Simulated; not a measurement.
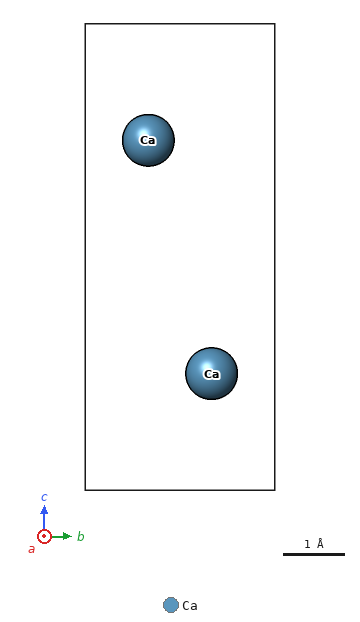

Figure 1. The structure as given in the input (ball-and-stick view of the cell of the calculation, along the a axis). An atom can appear more than once, as a periodic image.

Ca: single-point calculation

Ca (P6₃/mmc, 2 atoms in the cell), computed with DFT r2SCAN, scalar-relativistic, plane waves, PAW, no spin polarisation.

The structure derives from an entry of the Crystallography Open Database. It belongs to a series of runs on one base structure; here: ratio of the length along z to the lengths across it x 1.3, volume and fractional coordinates fixed.

## Log
```
Engine: dft, x86_64-unknown-linux-gnu
Pseudopotentials: kind: paw
Pseudopotential: Ca, paw, valence charge 10, recommended cutoff 500 eV (meta_gga), Ca.paw
Functional definition: r2SCAN
  parameter k0 = 0.174
  parameter k1 = 0.065
  parameter a1 = 4.9479
  exchange = r2scan_x(k0 = k0, k1 = k1, a1 = a1)
  correlation = r2scan_c
Crystal: 2 atoms, lattice volume = 89.443 Å³
Basis set: ecut = 500 eV, 2321 PW (Γ), exchange–correlation on 108×108×240 points (64 copies of the dense FFT grid, shifted against one another)
Bands: 14, of which v1, the nominal top of the filled ones, is band 10 counted from 1 (9 counted from 0)
Symmetry: 24 space group operations
Space group: P63/mmc (ITA 194), of the structure as read, at distance tolerance 4.5e-5 Å
k-points: 185 of 2592
Non-local potential: Ca, projectors of the file, l = 0: 3, l = 1: 2, l = 2: 2
PAW form: soft (Blöchl's): semilocal exchange-correlation on the pseudo side does not see the compensation charge
PAW frozen core: Ca, regenerated for the run's functional (the file was generated under x = pbe(κ = 0.804, μ = 0.2195149727645171), c = pbe(β = 0.06672455060314922))
PAW one-centre angular grid: Ca, 302 points (default); XC on 160 Gauss nodes
Initial density: superposition of atomic densities (neutral atoms: chi_scale 0, normalization atom), corrected by the library's trained network
Initial wavefunctions: pseudopotential atomic-orbital guess
Functional: x = r2scan, c = r2scan; τ floored in thin density (d = 2e-4 eV/Å³)
SCF iter   1: F=—  HF=-3642.846176 eV  |F-HF|=—  |Δ(HF+E_count)|=         —  Δρ=4.59e-3  dr2=2.65e-2  dr2_τ=2.44e-3  ethr=1.77e-3  ⟨swp⟩=6.4  Hψ=15864  notcnv=0
preconditioner: auto → Kerker (q_TF=auto, 2.126 Å⁻¹)  [metal: Δε(μ)=0.005 eV  Ē_g=2.658 eV  σ=0.150 eV  W_gap=0.02  n_scr=10 (ndim 8)  ℏωp=7.9 eV  f_vac=0.000  D(μ)=1.87/eV (n_scr^D=4)]
SCF iter   2: F=—  HF=-3642.879643 eV  |F-HF|=—  |Δ(HF+E_count)|=   3.35e-2  Δρ=2.40e-3  dr2=9.12e-3  dr2_τ=1.34e-4  ethr=1.33e-4  ⟨swp⟩=2.4  Hψ=6164  notcnv=0
SCF iter   3: F=—  HF=-3642.878559 eV  |F-HF|=—  |Δ(HF+E_count)|=   1.08e-3  Δρ=7.04e-4  dr2=1.22e-3  dr2_τ=2.66e-5  ethr=4.56e-5  ⟨swp⟩=2.7  Hψ=4121  notcnv=0
SCF iter   4: F=—  HF=-3642.878355 eV  |F-HF|=—  |Δ(HF+E_count)|=   2.04e-4  Δρ=1.67e-4  dr2=2.94e-5  dr2_τ=1.58e-6  ethr=6.09e-6  ⟨swp⟩=3.0  Hψ=4206  notcnv=0
SCF iter   5: F=—  HF=-3642.878361 eV  |F-HF|=—  |Δ(HF+E_count)|=   5.65e-6  Δρ=2.83e-5  dr2=8.11e-7  dr2_τ=7.12e-8  ethr=1.47e-7  ⟨swp⟩=2.0  Hψ=4442  notcnv=0
SCF iter   6: F=-3642.878362 eV  HF=-3642.878362 eV  |F-HF|=5.69e-9  |Δ(HF+E_count)|=   9.57e-7  Δρ=7.13e-6  dr2=7.94e-8  dr2_τ=1.46e-9  ethr=5.00e-10  ⟨swp⟩=6.6  Hψ=14241  notcnv=0
SCF 1 converged in 6 iterations: F = -3642.878362 eV  dr2 = 7.94e-8
  greatest PAW one-centre occupation: 0.995 electrons in one spin orbital (limit 2), on the Ca atom at site 1 (counted from 0), in its partial waves of l = 0
SCF converged after 6 iterations
Free energy (F): -3642.878362 eV
Harris-Foulkes:  -3642.878362 eV  (|F-HF|=5.69e-9)
Internal energy: -3642.856940 eV  (E = F + TS)
E sigma→0 (E₀):  -3642.867651 eV
Entropy (-TS):   -0.021422 eV (-10.711 meV/atom)
Fermi energy:    4.589495 eV
--- Per-component energies (eV) ---
  E_band       = -377.945987
  E_kinetic    = 550.308017
  E_local      = -1758.698278  (includes V_loc(G=0)·N_el)
  E_nonlocal   = 126.547536
  E_hartree    = 592.665088
  E_xc         = -269.495718
  E_vxc        = -382.298370  (∫ρ·V_xc dr)
  E_paw        = -1727.387135  (= ΣΔE_a)
  E_vpaw       = -122.372845  (= ΣTr[D̂ρ^β])
  E_aug_tail   = -0.000008  (compensation charges beyond the density's cutoff)
  E_vtau       = 23.243314  (kinetic-family band-sum trace: ∫τ·v_τ [+ j·A + Jᵃ·Aᵃ] dr)
  E_ewald      = -1156.355110
  E_core_change = -0.441331  (= ΣΔE_core)
  E_smearing   = -0.021422  (= −TS)
  E_closure    = 0.000000  (closes the sum)
  Σ components = -3642.878362   (vs F -3642.878362, Δ=0.00e0)
--- Forces (eV/Å), atoms counted from 1 ---
  atom   1  Ca     0.00000000    -0.00000000     0.00000000
  atom   2  Ca    -0.00000000     0.00000000     0.00000000
  max |Σ_I F_I| component: 0.00e0 eV/Å
--- Stress (GPa, compression-positive) ---
        3.846509      -0.000000       0.000000
       -0.000000       3.846509       0.000000
        0.000000       0.000000      -5.612781
  P = ⅓ Tr σ = 0.6934 GPa (6.934 kbar)
--- Band table (eV; the first three rows and the last of 185) ---
  k-point 0: bands = ["-39.3568", "-39.3542", "-19.4570", "-19.4109", "-19.3564", "-19.3564", "-19.3538", "-19.3538", "0.3834", "2.5681", "3.4325", "6.0185", "7.2894", "7.2894"]
  k-point 1: bands = ["-39.3566", "-39.3543", "-19.4553", "-19.4127", "-19.3563", "-19.3563", "-19.3539", "-19.3539", "0.4288", "2.3132", "3.7045", "5.9592", "7.2913", "7.2913"]
  k-point 2: bands = ["-39.3564", "-39.3546", "-19.4503", "-19.4177", "-19.3560", "-19.3560", "-19.3542", "-19.3542", "0.5640", "1.8795", "4.1859", "5.7844", "7.2974", "7.2974"]
  k-point 184: bands = ["-39.3287", "-39.3287", "-19.5093", "-19.5093", "-19.5082", "-19.5082", "-19.3974", "-19.3974", "4.9962", "4.9962", "5.1485", "5.1485", "5.7333", "5.7333"]
```

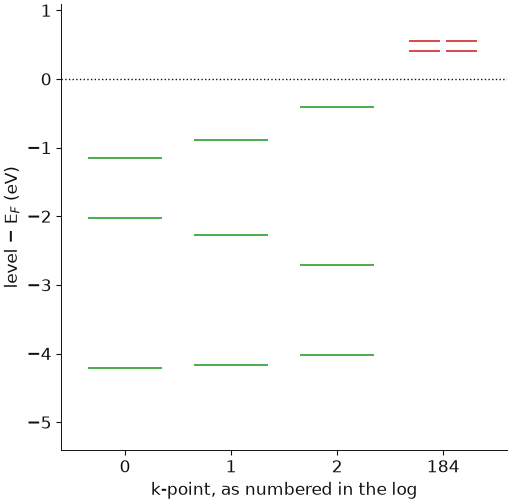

Figure 2. Kohn–Sham levels near the Fermi level (dotted) at the few k-points that the log prints; levels within 0.02 eV of each other stand side by side. The system is metallic on the full mesh.

This output came from the following input.

## Input
```yaml
crystal:
  lattice:
    - [3.6467156625, 0.0, 0.0]
    - [-1.8233578313, 3.1581484041, 0.0]
    - [0.0, 0.0, 7.7662225323]
  atoms:
    - { symbol: Ca, position: [0.3333333333, 0.6666666667, 0.25] }
    - { symbol: Ca, position: [0.6666666667, 0.3333333333, 0.75] }
basis:
  ecutwfc: 500
kpoints:
  mp_grid: { grid: [18, 18, 8] }
hamiltonian:
  xc: r2scan
scf:
  occupations: { method: gaussian, width: 0.15 }
output:
  forces: true
  stress: true
  eigenvalues: true
```

Launch command:
```bash
dft run input.yaml --threads 1 --pin off --max-ram 2560MiB --backend cpu --events-out ev --progress --plain --runs-dir out
```

## Results in brief

```json
{"quantity": "outcome", "value": "converged"}
{"quantity": "space group (tolerance 0.01 Å)", "value": "P6₃/mmc (194)"}
{"quantity": "electrons treated", "value": "20"}
{"quantity": "free energy", "value": "−3642.8784 eV"}
{"quantity": "Fermi energy", "value": "4.589 eV"}
{"quantity": "gap on the k-point mesh", "value": "none (metallic)"}
{"quantity": "pressure", "value": "0.69 GPa"}
{"quantity": "largest force (length of the vector)", "value": "under 0.001 eV/Å"}
{"quantity": "hardware", "value": "1 thread of Oxide Virtual Turin-like (Zen 5), 32 GiB of memory available, shared host"}
{"quantity": "wall time", "value": "21 s"}
{"quantity": "peak memory", "value": "0.74 GiB"}
```
